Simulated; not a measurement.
# Charge state −1 of Te_C in SiC (P6_3mc), part 2 of 2

Aim: the structure, spin and electronic states of Te_C in SiC (P6_3mc) with charge −1. The model is a cell of 108 host atoms with 1 C taken out and 1 Te put in.

Plane-wave PAW DFT, r2SCAN; relaxation and single points of a defect supercell at fixed charge in a uniform background.

So far: Set-up; Relaxing the atoms, r2SCAN.

## (2) Relaxing the atoms, r2SCAN (continued)

Level of this step: plane-wave PAW DFT, r2SCAN; relaxation of all atoms of a defect supercell at fixed charge in a uniform background; PAW set soft_1.

The steps of the relaxation:

```
step  energy less that of the first step (eV)  largest force component (eV/Å)
   1                                   0.0000                         19.9681
   2                                 -11.7649                          7.9807
   3                                 -17.1525                          2.3022
   4                                 -17.7008                          0.6659
   5                                 -17.7355                          0.9052
   6                                 -17.8869                          0.1749
   7                                 -17.8895                          0.2738
   8                                 -17.9011                          0.0609
   9                                 -17.9020                          0.0283
  10                                 -17.9023                          0.0198
```

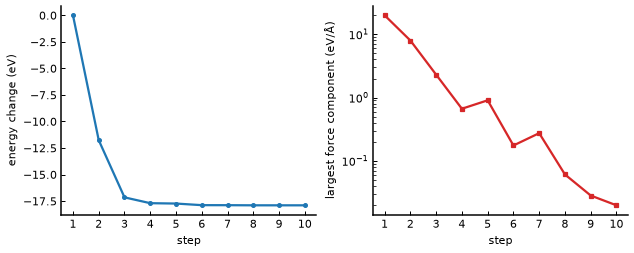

Energy and largest force along the relaxation.

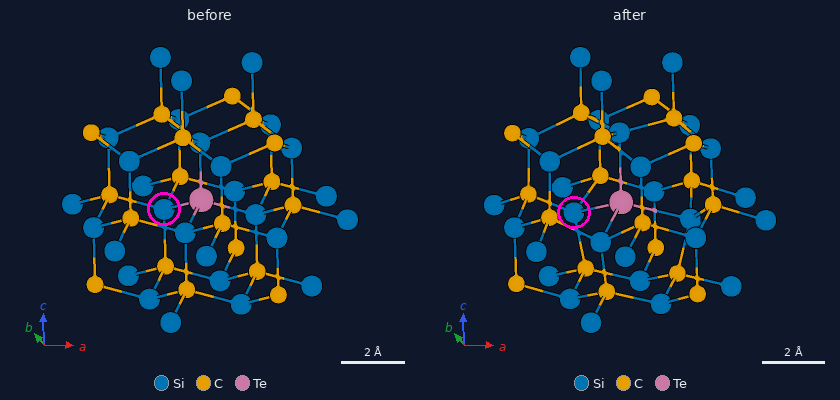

Before and after: the atoms that start within 5 Å of the centre. Si62, which moves most, is ringed if it is among them.

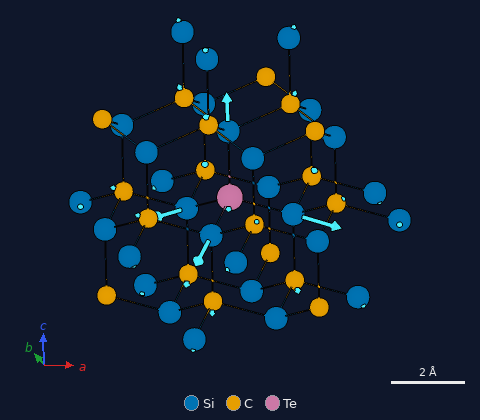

Displacements in the relaxation from the typed sites near the centre, exaggerated, the mean shift taken out; the longest in the cell stands for 0.56 Å.

The atoms that moved most (Å, from the sites as typed, ahead of the random displacement, the mean shift of all atoms taken out):

```
 atom      dx      dy      dz  length
 Si62  -0.453   0.263  -0.201   0.562
 Si98   0.424   0.267  -0.195   0.538
 Si50  -0.020  -0.489  -0.195   0.527
Si101  -0.009   0.006   0.375   0.375
  C70  -0.024   0.015  -0.096   0.101
  C71  -0.044   0.021   0.083   0.096
 C106   0.020   0.014  -0.093   0.096
  C58  -0.003  -0.020  -0.092   0.094
```

The largest force component ends at 0.0198 eV/Å, within the tolerance of 0.02 eV/Å. The energy fell by 17.90 eV, counted from the randomly displaced start.

Neighbours of Te104 at the end:

```
 atom  distance (Å)
Si101         2.345
 Si62         2.401
 Si50         2.401
 Si98         2.401
  C70         3.099
 C106         3.109
  C58         3.112
  C32         3.134
  C80         3.135
  C92         3.138
   C8         3.143
  C56         3.143
  C68         3.143
```

## (3) Single point on the relaxed structure

The relaxed structure is kept and the sampling changed to a 2×2×2 shifted mesh. This run also reports how far each state near the gap is spread, and the spin density at the nuclei.

The sampling is now a 2×2×2 shifted mesh.

qm1_M1.point/input.yaml

```yaml
crystal:
  checkpoint: "../qm1_M1.relax.run"
  host: checkpoint
total_charge: -1
basis:
  ecutwfc: 500
  xc_grid: 2
hamiltonian:
  xc: r2scan
  pseudopotentials: { kind: paw, paw: { folder: soft_1 } }
kpoints:
  mp_grid: { grid: [2, 2, 2], shift: [0.5, 0.5, 0.5] }
magnetization:
  spin_polarized: true
  initial_magnetization: 1
  spin_locking: { lock_magnetization: hard }
scf:
  occupations: { method: fermi_dirac, width: 0.01 }
  max_iter: 80
output:
  forces: true
  eigenvalues: true
  charged_corrections:
    epsilon: [7.09, 7.09, 7.35]
    static_epsilon: [10.43, 10.43, 10.95]
    defect_position: [0.666667, 0.666667, 0.374367]
  eigenstates: { localisation: true }
  populations: true
  efg: {}
  band_densities: [{ bands: [v1, v1] }, { bands: [c1, c1] }]
  write_density: true
  write_potential: true
  volumetric_format: npy
checkpoint:
  read: "../qm1_M1.relax.run"
  write: "../qm1_M1.point.run"
  compress: false
  write_wavefunctions: false
  write_every: 100000
```

On the command line:

```bash
$ dft run input.yaml --threads 4 --pin off --max-ram 15073MiB --backend cpu --events-out ev --progress --plain --runs-dir out
```

Numbers of over 12 decimals in the logs are rounded to 6 here.

Log:

```text
[...]
crystal.checkpoint: the structure is that of <dir>, a `relax` run, at its step 10: its result, under r2scan at a charge of -1 e; 108 atoms read, 0 with a starting moment; crystal.structure_sha256 for this input is
Te: output.efg is read without spin–orbit coupling, which moves field gradients at and beside such atoms by some per cent and up to a factor of two; PAW files take it under magnetization.noncollinear and magnetization.spin_orbit
[...]
Crystal: 108 atoms, lattice volume = 1116.095 Å³
Basis set: ecut = 500 eV, 28399 PW (Γ), exchange–correlation on 144×144×240 points (8 copies of the dense FFT grid, shifted against one another)
Bands: 331, of which v1, the nominal top of the filled ones, is band 223 counted from 1 (222 counted from 0)
Symmetry: 1 space group operations
[...]
k-points: 4 of 8 (time reversal used)
[...]
Stability of the state it starts from, as read at its close in the collinear treatment: not read, because the mixer in use, unlike msr1, does not test its closes by its own steps (another_mixer); its run was given moments
Starting moments: Σ|m| = 1 μB on 108 of 108 sites; this step starts from the density that it was given
[...]
SCF iter   1: F=—  HF=-54853.800580 eV  |F-HF|=—  |Δ(HF+E_count)|=         —  Δρ=1.59e-3 (↑1.54e-3 ↓1.59e-3)  dr2=1.09e-1  dr2_τ=1.16e-3  dr2_m=1.68e-3  M=1.000 μB ∫|m|=1.895 μB  β_m=1.20  ethr=2.52e-5  ⟨swp⟩=9.1  Hψ=19811  notcnv=0  defer=3
[...]
spin=Collinear: Kerker preconditioning applied to the charge; magnetization (m = ρ↑ − ρ↓) channel mixes plain (no charge-response kernel on spin).
SCF iter   2: F=—  HF=-54853.812629 eV  |F-HF|=—  |Δ(HF+E_count)|=   1.20e-2  Δρ=1.16e-3 (↑1.14e-3 ↓1.16e-3)  dr2=8.92e-2  dr2_τ=1.17e-4  dr2_m=1.99e-4  M=1.000 μB ∫|m|=1.964 μB  β_m=1.20  ethr=2.45e-5  ⟨swp⟩=3.8  Hψ=3872  notcnv=0  defer=1  κ⁻¹=1.0e0(r=1)
[...]
SCF iter  21: F=-54853.816641 eV  HF=-54853.816641 eV  |F-HF|=2.17e-8  |Δ(HF+E_count)|=   1.54e-9  Δρ=4.85e-7 (↑4.85e-7 ↓4.48e-7)  dr2=2.68e-8  dr2_τ=2.06e-11  dr2_m=1.49e-10  M=1.000 μB ∫|m|=2.024 μB  ethr=9.81e-12  ⟨swp⟩=7.4  Hψ=12664  notcnv=0
SCF 1 converged in 21 iterations: F = -54853.816641 eV  dr2 = 2.68e-8
[...]
this state was not tested for a lower state beside it, because the mixer in use, unlike msr1, does not test its closes by its own steps (another_mixer; see scf.mixing.algorithm and scf.lower_state_search)
SCF converged after 21 iterations
Magnetization: 1.0000 μB (223.0000 up, 222.0000 down)
Absolute magnetization: 2.0335 μB (∫|ρ↑−ρ↓|, with the PAW one-centre terms)
[...]
Per-site moments (μB) at R_I (Å): [(0.000701912, 0.773750), (0.00234748, 0.774356), (0.0015863, 0.775026), [... 105 left out ...]
Free energy (F): -54853.816641 eV
[...]
Internal energy: -54853.812418 eV  (E = F + TS)
E sigma→0 (E₀):  -54853.814530 eV
Entropy (-TS):   -0.004223 eV (-0.039 meV/atom)
Fermi energy:    12.189799 (↑ 12.192206, ↓ 12.081052) eV
[...]
--- Forces (eV/Å), atoms counted from 1 ---
  atom   1  Si     0.05812044    -0.03873448     0.00007095
  atom   2  Si    -0.10317863     0.06306494     0.06869049
  [... 5 atoms left out ...]
  atom   8  C      0.14159659    -0.12941187    -0.10327116
  [... 23 atoms left out ...]
  atom  32  C      0.10351242    -0.15038122    -0.13568514
  [... 17 atoms left out ...]
  atom  50  Si    -0.03458142     0.03171923     0.04830066
  [... 5 atoms left out ...]
  atom  56  C      0.18091791    -0.11321802    -0.11768111
  [... 5 atoms left out ...]
  atom  62  Si     0.02895381    -0.07437192     0.10639894
  [... 17 atoms left out ...]
  atom  80  C     -0.02514936    -0.01285666    -0.10439275
  [... 11 atoms left out ...]
  atom  92  C      0.18588643     0.00725845    -0.07725190
  [... 5 atoms left out ...]
  atom  98  Si    -0.06506385     0.05615255     0.06109760
  [... 2 atoms left out ...]
  atom 101  Si     0.07728904    -0.05820331     0.11870120
  [... 2 atoms left out ...]
  atom 104  Te     0.02662267    -0.03310670    -0.06025084
  [... 4 atoms left out ...]
  max |Σ_I F_I| component: 2.42e-2 eV/Å
--- PAW observables at the nuclei: V_zz in 10²¹ V/m², potentials from the cell's mean, atoms counted from 1 ---
  [... 14 lines on atoms farther from the defect left out ...]
  atom   8  C  V_zz =    -1.067412   η = 0.5739   by run symmetry: allowed
            electrostatic potential = -419.061294 V   contact ρ = 865.666981 e/Å³   contact ρ_s (e/Å³): all electrons +0.117366, valence +0.122628
  [... 46 lines on atoms farther from the defect left out ...]
  atom  32  C  V_zz =    -1.041544   η = 0.5891   by run symmetry: allowed
[...]
atom  50  Si V_zz =    +3.597207   η = 0.0654   by run symmetry: allowed
[...]
atom  56  C  V_zz =    -1.083461   η = 0.5983   by run symmetry: allowed
[...]
atom  62  Si V_zz =    +3.403484   η = 0.0685   by run symmetry: allowed
[...]
atom  80  C  V_zz =    -0.989414   η = 0.6000   by run symmetry: allowed
[...]
atom  92  C  V_zz =    -1.021794   η = 0.5600   by run symmetry: allowed
[...]
atom  98  Si V_zz =    +3.600116   η = 0.0717   by run symmetry: allowed
[...]
atom 101  Si V_zz =    +4.442260   η = 0.0314   by run symmetry: allowed
[...]
atom 104  Te V_zz =   +12.615287   η = 0.1411   by run symmetry: allowed
[...]
F Makov-Payne    = n/a  (the rows are of the electrons' constant alone; dft place-levels tells what screens the charge)
[...]
--- Band table (eV; the first three rows and the last of 8) ---
[...]
[... further k-points left out ...]
--- Löwdin populations: 108 sites ---
  site symbol       q [e]    m [muB]
     0     Si      2.9353     0.0029
     1     Si      2.9788     0.0098
  [... 5 atoms left out ...]
     7      C      5.0020     0.0148
  [... 23 atoms left out ...]
    31      C      5.0000     0.0376
  [... 17 atoms left out ...]
    49     Si      3.1829    -0.1517
  [... 5 atoms left out ...]
    55      C      5.0005    -0.0057
  [... 5 atoms left out ...]
    61     Si      3.1895     0.1673
  [... 17 atoms left out ...]
    79      C      5.0029     0.0162
  [... 11 atoms left out ...]
    91      C      5.0012    -0.0075
  [... 5 atoms left out ...]
    97     Si      3.1835     0.1637
  [... 2 atoms left out ...]
   100     Si      3.1626     0.0120
  [... 2 atoms left out ...]
   103     Te     15.5350     0.0340
  [... 4 atoms left out ...]
  spilling = 0.010957 (of n_electrons = 445.000000)
--- Band densities, each state counted as filled ---
  window                                       electrons  max residual (eV)  cut levels
  bands: [v1, v1]                    1.000000 + 1.000000             1.1e-4           0
  bands: [c1, c1]                    1.000000 + 1.000000             1.4e-4           0
```

Run time: 12 min. Hardware: 4 threads of Arm Neoverse V1, shared host; peak memory 9.3 GiB.

Under r2SCAN at a 2×2×2 shifted mesh the largest force component on this structure is 0.19 eV/Å, so it isn't at rest in these settings.

States next to the filling edge at the first k-point, on the run's own zero (eigenstates.tsv). The participation number counts the atoms that a state is spread over, of 108; bands count from 0.

```
spin  band  energy (eV)  occupation  participation  largest share on  share
down   216        9.145        1.00           68.8               C19   0.03
down   217        9.200        1.00           71.9               C24   0.03
down   218        9.297        1.00           48.3             Te104   0.07
down   219        9.445        1.00           55.7             Te104   0.06
down   220        9.696        1.00           16.9             Te104   0.16
down   221       11.945        1.00           31.0              Si50   0.12
down   222       12.420        0.00           91.6             Si101   0.02
down   223       12.499        0.00           63.4             Si101   0.05
down   224       12.731        0.00           88.5              Si62   0.04
down   225       12.850        0.00           77.0              Si98   0.05
down   226       13.228        0.00           90.4              Si50   0.04
  up   217        9.193        1.00           71.1               C24   0.03
  up   218        9.293        1.00           48.0             Te104   0.07
  up   219        9.427        1.00           58.9             Te104   0.06
  up   220        9.670        1.00           17.4             Te104   0.16
  up   221       11.749        1.00           34.3              Si62   0.09
  up   222       12.165        0.94           47.4              Si62   0.06
  up   223       12.448        0.00           55.8             Si101   0.06
  up   224       12.555        0.00           71.4              Si99   0.03
  up   225       12.828        0.00           80.1              Si50   0.04
  up   226       13.124        0.00           88.0              Si62   0.03
  up   227       13.318        0.00           87.7             Si101   0.04
```

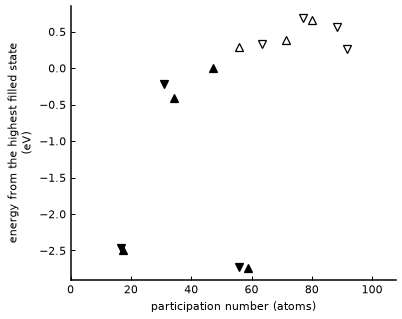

States next to the filling edge at the first k-point: energy against spread. Filled marks are occupied, open marks empty; triangles up and down are the spins.

Valence electrons by atom (Löwdin), nearest atoms first, with the excess over far atoms of the same element, which can also hold differences between inequivalent host sites (the log counts sites from 0):

```
 atom  distance from the centre (Å)  electrons  excess
Te104                          0.08     15.535       -
Si101                          2.27      3.163   0.216
 Si50                          2.41      3.183   0.236
 Si98                          2.42      3.184   0.236
 Si62                          2.45      3.189   0.242
  C32                          3.11      5.000   0.012
  C92                          3.12      5.001   0.013
  C56                          3.14      5.000   0.012
```

The atoms' spheres hold 0.27 of the 1 μB, none over 0.04 μB.

Isotropic hyperfine couplings from the contact spin densities (Fermi contact term with core polarisation, no dipolar part), the largest:

```
 atom  isotope  distance from the centre (Å)  contact spin density (e/Å³)  A (MHz)
Te104    125Te                          0.08                        0.608   -128.1
 Si62     29Si                          2.45                        0.532    -70.0
 Si98     29Si                          2.42                        0.481    -63.3
 Si50     29Si                          2.41                       -0.391     51.4
 C106      13C                          3.17                        0.255     42.4
  C68      13C                          3.16                        0.246     41.0
  C70      13C                          3.18                        0.235     39.2
  C32      13C                          3.11                        0.232     38.7
  C58      13C                          3.17                       -0.191    -31.8
  C82      13C                          4.35                        0.162     27.1
```

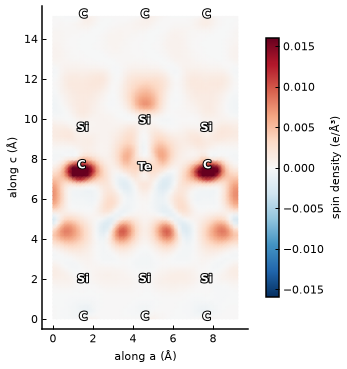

Spin density in the ac plane at fractional y = 0.667, through the centre, with atoms of Si and C and Te within 0.45 Å of it.

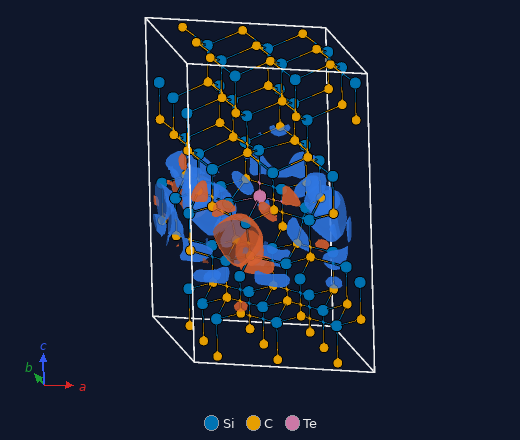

Surfaces of spin density = ±0.0071 e/Å³, which hold about 50 % of the integral of its size. The two colours are the two signs.

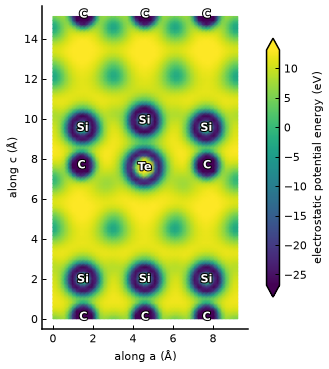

Electrostatic potential energy in the ac plane at fractional y = 0.667, through the centre, with atoms of Si and C and Te within 0.45 Å of it. With pseudopotentials it is smooth inside the atoms' cores, unlike the true potential.

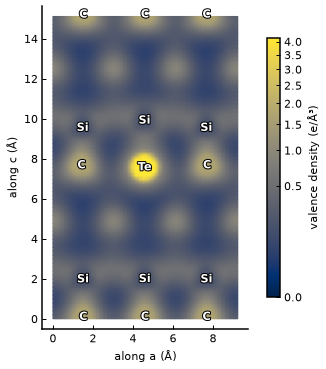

Valence density in the ac plane at fractional y = 0.667, through the centre, with atoms of Si and C and Te within 0.45 Å of it. It is the smooth field of the valence electrons, not physical close to the nuclei. The colour scale is stretched toward low values.

From the caveats of place-levels on the r2SCAN run of this state at a 2×2×2 shifted mesh, each cut to its opening words:

- charge −1 (1 μB): it parts from the run at its places by a charge that spreads by about 2.3 Å along one vector (1.4 Å or more is wide), by its potential at epsilon [7.09, 7.09, [...]
- charge −1 (1 μB): a band-filling correction moves a carrier to the host's band edge, which changes its energy by -0.148 eV
- charge −1 (1 μB): its sublattices stand up to 0.0448 Å off the host's, which by the two runs' forces adds about +0.03 eV to its energy against the host's, and moves the band [...]
- charge −1 (1 μB): flagged: stability check not made

## (4) What came out

```yaml
charge: −1
total_moment: 1.00 μB, locked in the input
energy_gained_in_the_first_finished_relaxation_of_this_state_as_set_up: 17.90 eV, from the randomly displaced start
largest_displacement_from_the_ideal_sites: 0.56 Å
neighbours_of_te104: Si 2.35, Si 2.40, Si 2.40, Si 2.40, C 3.10, C 3.11, C 3.11, C 3.13, C 3.14, C 3.14, C 3.14, C 3.14, C 3.14 Å
move_of_te104_off_its_site: 0.08 Å
states_at_the_filling_edge: filled in part
```

At charge −1 the cell relaxes by 17.90 eV from its start (a figure that depends in part on that start) in its first finished relaxation; after the last one (r2SCAN) atoms stand up to 0.56 Å from the ideal sites. place-levels (r2SCAN) holds charge −1 at 1 μB, and puts (0/−1) at 2.61 eV (with band filling) above the valence top, with a gap of 2.37 eV. The energy fell by 17.902 eV from the randomly displaced start; against the sites as typed, Si62 ends farthest off, by 0.56 Å, once the mean shift is taken out. Against a neutral run at the same places, place-levels reads the difference in charge as wide (2.33 Å where it is widest against the cell, wide from 1.39 Å); the carrier so read can be that of either run. Under r2SCAN at a 2×2×2 shifted mesh, some levels at the filling edge are filled in part, under a smearing of 0.01 eV. Under r2SCAN at a 2×2×2 shifted mesh, the place-levels run that reads this state adds a band-filling term of -0.15 eV, which it does where it finds carriers beyond a band edge of the host. Under r2SCAN the spin or a carrier reads as spread out; as far as it is, those hyperfine couplings shrink as the cell grows and aren't those of a centre alone. What this leaves open: r2SCAN makes the gap too small and tends to spread out bound carriers; spin–orbit coupling, which can matter with heavy atoms, is left out; force components of up to 0.19 eV/Å remain in a run at the final settings.

[Logs are printed without paths, hosts, clocks, repeated set-up lines and the standing remarks that a program may print on its own settings, such as how far it seeks lower states.]

[Hosts, paths, dates, database ids (printed as entryN), source tags and the programs' standing remarks are cut or masked in the printed files.]

[A defect's name tells the site on which it was built; relaxed atoms can leave that site.]

[For some hosts the program warned that the k-mesh of the response run may be too coarse for force constants and the static dielectric constant; such warnings are not shown here.]
